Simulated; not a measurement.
# GeS: electron bands, by element

Three layers of GeS, with a = 3.646 Å and b = 4.299 Å in the plane. Computed with PBE (a plane-wave cutoff of 420 eV and 8 × 8 × 1 k-points). The size of the dots shows how much of each state lies on each element, as shares of the weight projected on atoms.

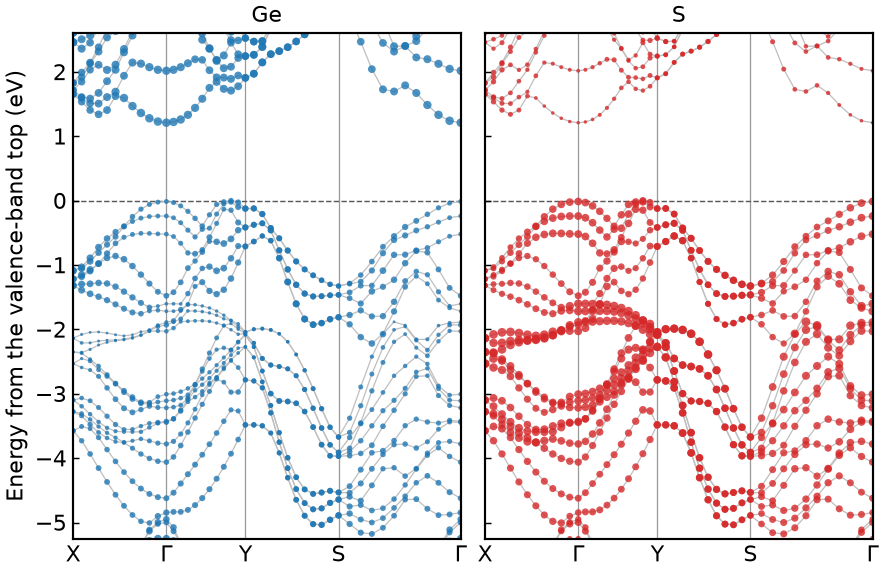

At the valence-band top, between Y and Γ (about 18 % of the way from Y), 63 % of the weight lies on S and 37 % on Ge. At the conduction-band bottom, at Γ, 85 % of the weight lies on Ge and 15 % on S. On the lines shown, the highest filled state is between Y and Γ (about 18 % of the way from Y), the lowest empty one at Γ. That makes an indirect gap of 1.21 eV. Vertical transitions start at 1.22 eV, at Γ. Another maximum, at Γ, lies only 13 meV lower. PBE as a rule gives too small a gap, so the measured one is probably larger. The run leaves out spin–orbit coupling, which splits some of these bands by up to a few tenths of an eV.

The run (SCF and bands, PBE, GeS, 12 atoms, k-mesh 8×8×1, cutoff 420 eV) took 78 s on 4 threads of Arm Neoverse V1, shared host.
